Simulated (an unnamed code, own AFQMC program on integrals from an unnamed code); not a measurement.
# NHO (triplet): quantum Monte Carlo beside coupled cluster at angle O2–N1–H3 = 155.1°, cc-pVDZ

Aim: compute NHO (triplet) with auxiliary-field quantum Monte Carlo on the same integrals as coupled cluster, and set the energies side by side.

The runs use the unnamed code, Gaussian basis, and an in-house AFQMC program on its integrals; all values are calculated; cc-pVDZ, frozen cores.

Plan: PBE (unrestricted); r2SCAN (unrestricted); PBE0 (unrestricted); B3LYP (unrestricted); wB97M-V (unrestricted); B2PLYP (unrestricted); CCSD(T) on UHF; CCSDT(Q) on UHF; Phaseless AFQMC, CISD trial on UHF; Phaseless AFQMC, single-determinant trial on UHF; Free-projection AFQMC, CISD trial on UHF.

## (1) The system

The geometry derives from a PBE0/def2-TZVP stationary point (not a proven minimum). One angle is set to the value named; bond lengths are kept.

3 atoms, charge 0, spin multiplicity 3.

Atoms are counted from 1 here; the program's logs count them from 0.

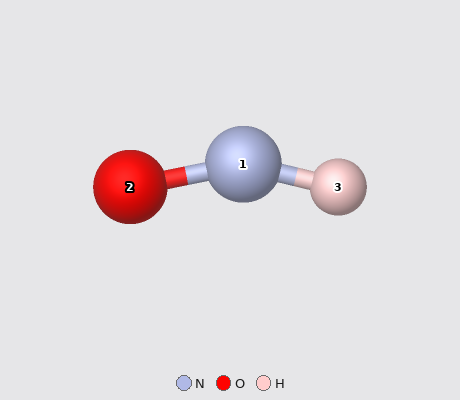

The structure; nitrogen light blue, oxygen red, hydrogen pink; atoms are numbered from 1 in the order of the file.

## (2) PBE (unrestricted)

in.yaml

```yaml
crystal:
  periodic: [false, false, false]
  atoms:
    - {symbol: N, position_ang: [0.000000, 0.075316, 0.590868]}
    - {symbol: O, position_ang: [0.000000, -0.106445, -0.608500]}
    - {symbol: H, position_ang: [0.000000, 0.643035, 1.448031]}
basis:
  gaussian: {orbitals: cc-pVDZ}
magnetization: {spin_polarized: true, initial_magnetization: 2}
hamiltonian: {xc: {name: PBE}}
output: {orbitals: {seedname: orbitals}}
```

Command:

```bash
> dft run in.yaml --threads 1 --pin off --events-out ev --progress --plain --max-ram 1382MiB
```

The log of the run:

```text
Functional definition: PBE
  name "PBE"
  cite "Perdew, Burke & Ernzerhof, Phys. Rev. Lett. 77, 3865 (1996) doi:10.1103/PhysRevLett.77.3865"
  parent pbe
  parameter kappa = 0.804
  parameter beta = 0.06672455060314922
  exchange = pbe_x(kappa = kappa, mu = beta*pi^2/3)
  correlation = pbe_c(beta = beta)
391 factors; their error is unknown
mean field evaluation 1: about -3544.2777 eV, gradient 2.0e1 eV
mean field evaluation 2: about -3543.7721 eV, gradient 2.3e1 eV
mean field evaluation 4: about -3545.8827 eV, gradient 3.2e0 eV
mean field evaluation 8: about -3545.9015 eV, gradient 1.2e-2 eV
mean field -3545.90146054 eV, -130.3094751764 hartree, gradient 1.1e-5 eV, S^2 2.003370; 0 other end points of the search recorded, 0 dependent functions left out
reference -3545.90147581 eV, -130.3094757376 hartree; 9, 7 occupied and 24, 26 virtual orbitals, 391 factors
Total energy: -3545.90147581 eV, -130.3094757376 hartree
```

Run time: 0.3 s. Hardware: 1 thread of Intel Xeon 6975P-C (Granite Rapids), shared host.

From the report: ⟨S²⟩ of the determinant 2.003 (pure triplet: 2.00).

## (3) r2SCAN (unrestricted)

in.yaml: that of step 2 with these lines changed.

```diff
@@ -9,3 +9,2 @@
 magnetization: {spin_polarized: true, initial_magnetization: 2}
-hamiltonian: {xc: {name: PBE}}
-output: {orbitals: {seedname: orbitals}}
+hamiltonian: {xc: {name: r2SCAN}}
```

Same command.

The log of the run:

```text
Functional definition: r2SCAN
  name "r2SCAN"
  cite "Furness, Kaplan, Ning, Perdew & Sun, J. Phys. Chem. Lett. 11, 8208 (2020) doi:10.1021/acs.jpclett.0c02405"
  cite "Furness, Kaplan, Ning, Perdew & Sun, J. Phys. Chem. Lett. 11, 9248 (2020) doi:10.1021/acs.jpclett.0c03077"
  parent r2scan
  parameter k0 = 0.174
  parameter k1 = 0.065
  parameter a1 = 4.9479
  exchange = r2scan_x(k0 = k0, k1 = k1, a1 = a1)
  correlation = r2scan_c
391 factors; their error is unknown
mean field evaluation 1: about -3546.6012 eV, gradient 1.7e1 eV
mean field evaluation 2: about -3546.7778 eV, gradient 1.6e1 eV
mean field evaluation 4: about -3547.8505 eV, gradient 2.8e0 eV
mean field evaluation 8: about -3547.8616 eV, gradient 1.6e-2 eV
mean field -3547.86160329 eV, -130.3815090938 hartree, gradient 3.2e-5 eV, S^2 2.008015; 0 other end points of the search recorded, 0 dependent functions left out
reference -3547.86160734 eV, -130.3815092427 hartree; 9, 7 occupied and 24, 26 virtual orbitals, 391 factors
Total energy: -3547.86160734 eV, -130.3815092427 hartree
```

Wall time 0.54 s (1 thread of Intel Xeon 6975P-C (Granite Rapids), shared host).

From the report: ⟨S²⟩ of the determinant 2.008 (pure triplet: 2.00).

## (4) PBE0 (unrestricted)

in.yaml: that of step 3 with these lines changed.

```diff
@@ -9,2 +9,3 @@
 magnetization: {spin_polarized: true, initial_magnetization: 2}
-hamiltonian: {xc: {name: r2SCAN}}
+hamiltonian: {xc: {name: PBE0}}
+output: {orbitals: {seedname: orbitals}}
```

Same command.

The log of the run:

```text
Functional definition: PBE0
  name "PBE0"
  cite "Adamo & Barone, J. Chem. Phys. 110, 6158 (1999) doi:10.1063/1.478522"
  cite "Perdew, Burke & Ernzerhof, Phys. Rev. Lett. 77, 3865 (1996) doi:10.1103/PhysRevLett.77.3865"
  parent pbe
  parameter a = 0.25
  parameter kappa = 0.804
  parameter beta = 0.06672455060314922
  exchange = (1 - a)*pbe_x(kappa = kappa, mu = beta*pi^2/3) + a*exact_x
  correlation = pbe_c(beta = beta)
309 factors; integrals over basis functions are off by at most 1.2e-3 eV
mean field evaluation 1: about -3544.8549 eV, gradient 1.5e1 eV
mean field evaluation 2: about -3545.2221 eV, gradient 1.2e1 eV
mean field evaluation 4: about -3545.7526 eV, gradient 1.8e0 eV
mean field evaluation 8: about -3545.7633 eV, gradient 3.7e-2 eV
mean field evaluation 16: about -3545.7633 eV, gradient 3.7e-5 eV
mean field -3545.76333916 eV, -130.3043993095 hartree, gradient 3.7e-5 eV, S^2 2.007415; 0 other end points of the search recorded, 0 dependent functions left out
reference -3545.76334965 eV, -130.3043996950 hartree; 9, 7 occupied and 24, 26 virtual orbitals, 309 factors
Total energy: -3545.76334965 eV, -130.3043996950 hartree
```

Run time: 0.27 s. Hardware: 1 thread of Intel Xeon 6975P-C (Granite Rapids), shared host.

From the report: ⟨S²⟩ of the determinant 2.007 (pure triplet: 2.00).

## (5) B3LYP (unrestricted)

in.yaml: that of step 4 with these lines changed.

```diff
@@ -9,3 +9,2 @@
 magnetization: {spin_polarized: true, initial_magnetization: 2}
-hamiltonian: {xc: {name: PBE0}}
-output: {orbitals: {seedname: orbitals}}
+hamiltonian: {xc: {name: B3LYP}}
```

The command is unchanged.

The log of the run (excerpt; [...] marks lines left out):

```text
Functional definition: B3LYP
  name "B3LYP"
  cite "Stephens, Devlin, Chabalowski & Frisch, J. Phys. Chem. 98, 11623 (1994) doi:10.1021/j100096a001"
  cite "Becke, Phys. Rev. A 38, 3098 (1988) doi:10.1103/PhysRevA.38.3098"
  cite "Lee, Yang & Parr, Phys. Rev. B 37, 785 (1988) doi:10.1103/PhysRevB.37.785"
  cite "Vosko, Wilk & Nusair, Can. J. Phys. 58, 1200 (1980) doi:10.1139/p80-159"
[...]
309 factors; integrals over basis functions are off by at most 1.2e-3 eV
[...]
mean field -3549.51939376 eV, -130.4424317699 hartree, gradient 7.9e-5 eV, S^2 2.006646; 0 other end points of the search recorded, 0 dependent functions left out
reference -3549.51951300 eV, -130.4424361519 hartree; 9, 7 occupied and 24, 26 virtual orbitals, 309 factors
Total energy: -3549.51951300 eV, -130.4424361519 hartree
```

It took 0.3 s on 1 thread of Intel Xeon 6975P-C (Granite Rapids), shared host.

From the report: ⟨S²⟩ of the determinant 2.007 (pure triplet: 2.00).

## (6) wB97M-V (unrestricted)

in.yaml: that of step 5 with these lines changed.

```diff
@@ -9,2 +9,3 @@
 magnetization: {spin_polarized: true, initial_magnetization: 2}
-hamiltonian: {xc: {name: B3LYP}}
+hamiltonian: {xc: {name: wB97M-V}}
+output: {orbitals: {seedname: orbitals}}
```

The command is unchanged.

The log of the run (excerpt; [...] marks lines left out):

```text
Functional definition: wB97M-V
  name "wB97M-V"
  cite "Mardirossian & Head-Gordon, J. Chem. Phys. 144, 214110 (2016) doi:10.1063/1.4952647"
  cite "Becke, J. Chem. Phys. 107, 8554 (1997) doi:10.1063/1.475007"
  cite "Vydrov & Van Voorhis, J. Chem. Phys. 133, 244103 (2010) doi:10.1063/1.3521275"
  # Of w^i u^j: cxij and so on, Table III.
[...]
  gx(w, u) = 1 - cx + cx01*u + cx10*w
  gss(w, u) = css00 + css04*u^4 + css10*w + css20*w^2 + css43*w^4*u^3
  gos(w, u) = cos00 + cos10*w + (cos20 + cos21*u)*w^2 + (cos60 + cos61*u)*w^6
[...]
      + integral(e_c_pw_mod_opposite_spin*gos(b97_w_opposite, b97_u_opposite)) + vv10(b, c)
309 factors; integrals over basis functions are off by at most 1.2e-3 eV
75 factors; integrals over basis functions are off by at most 8.8e-6 eV
[...]
mean field -3548.34987307 eV, -130.3994526774 hartree, gradient 1.2e-5 eV, S^2 2.006368; 0 other end points of the search recorded, 0 dependent functions left out
reference -3548.34988915 eV, -130.3994532682 hartree; 9, 7 occupied and 24, 26 virtual orbitals, 309 factors
Total energy: -3548.34988915 eV, -130.3994532682 hartree
```

Run time: 0.93 s. Hardware: 1 thread of Intel Xeon 6975P-C (Granite Rapids), shared host.

From the report: ⟨S²⟩ of the determinant 2.006 (pure triplet: 2.00).

## (7) B2PLYP (unrestricted)

in.yaml: that of step 6 with these lines changed.

```diff
@@ -9,3 +9,3 @@
 magnetization: {spin_polarized: true, initial_magnetization: 2}
-hamiltonian: {xc: {name: wB97M-V}}
-output: {orbitals: {seedname: orbitals}}
+hamiltonian: {xc: {name: B2PLYP}}
+correlation: {electrons: outside_noble_gas}
```

Same command.

The log of the run (excerpt; [...] marks lines left out):

```text
Functional definition: B2PLYP
  name "B2PLYP"
  cite "Grimme, J. Chem. Phys. 124, 034108 (2006) doi:10.1063/1.2148954"
  cite "Becke, Phys. Rev. A 38, 3098 (1988) doi:10.1103/PhysRevA.38.3098"
  cite "Lee, Yang & Parr, Phys. Rev. B 37, 785 (1988) doi:10.1103/PhysRevB.37.785"
[...]
309 factors; integrals over basis functions are off by at most 1.2e-3 eV
[...]
mean field -3543.46440148 eV, -130.2199149078 hartree, gradient 6.7e-6 eV, S^2 2.014864; 0 other end points of the search recorded, 0 dependent functions left out
2 core orbitals not correlated: weight in the atoms' cores, before any rotation towards them, 1.000 or more for the frozen orbitals, at most 0.000 for the correlated occupied ones
reference -3543.46447359 eV, -130.2199175579 hartree; 7, 5 occupied and 24, 26 virtual orbitals, 309 factors
second order -10.81045666 eV of doubles, -0.00000000 eV of singles
Total energy: -3546.38329689 eV, -130.3271823356 hartree
```

Run time: 0.33 s. Hardware: 1 thread of Intel Xeon 6975P-C (Granite Rapids), shared host.

From the report: ⟨S²⟩ of the determinant 2.015 (pure triplet: 2.00).

## (8) CCSD(T) on UHF

in.yaml: that of step 7 with these lines changed.

```diff
@@ -9,3 +9,2 @@
 magnetization: {spin_polarized: true, initial_magnetization: 2}
-hamiltonian: {xc: {name: B2PLYP}}
-correlation: {electrons: outside_noble_gas}
+correlation: {method: ccsd_t, electrons: outside_noble_gas, hamiltonian_folder: ham}
```

Launched as before.

The log of the run (excerpt; [...] marks lines left out):

```text
Functional definition: HF
  name "HF"
  cite "Fock, Z. Phys. 61, 126 (1930) doi:10.1007/BF01340294"
  parent pbe
[...]
309 factors; integrals over basis functions are off by at most 1.2e-3 eV
[...]
mean field -3531.40253448 eV, -129.7766494716 hartree, gradient 2.8e-6 eV, S^2 2.032878; 0 other end points of the search recorded, 0 dependent functions left out
2 core orbitals not correlated: weight in the atoms' cores, before any rotation towards them, 1.000 or more for the frozen orbitals, at most 0.000 for the correlated occupied ones
reference -3531.40253448 eV, -129.7766494716 hartree; 7, 5 occupied and 24, 26 virtual orbitals, 309 factors
second order -8.70944455 eV of doubles, -0.00000000 eV of singles
cycle   1  -8.72405429 eV  change   -1.5e-2 eV  update   7.3e-2
[...]
cycle  12  -9.06400072 eV  change    3.1e-6 eV  update   3.4e-6
perturbative correction -0.25128711 eV, -0.0092346309 hartree
Total energy: -3540.71782231 eV, -130.1189799851 hartree
```

Run time: 0.42 s. Hardware: 1 thread of Intel Xeon 6975P-C (Granite Rapids), shared host.

From the report: ⟨S²⟩ of the determinant 2.033 (pure triplet: 2.00); correlation -9.3153 eV; T1 0.019; largest double amplitude 0.07.

This run also writes the integrals to the folder ham.

[end of part 1 of 2]
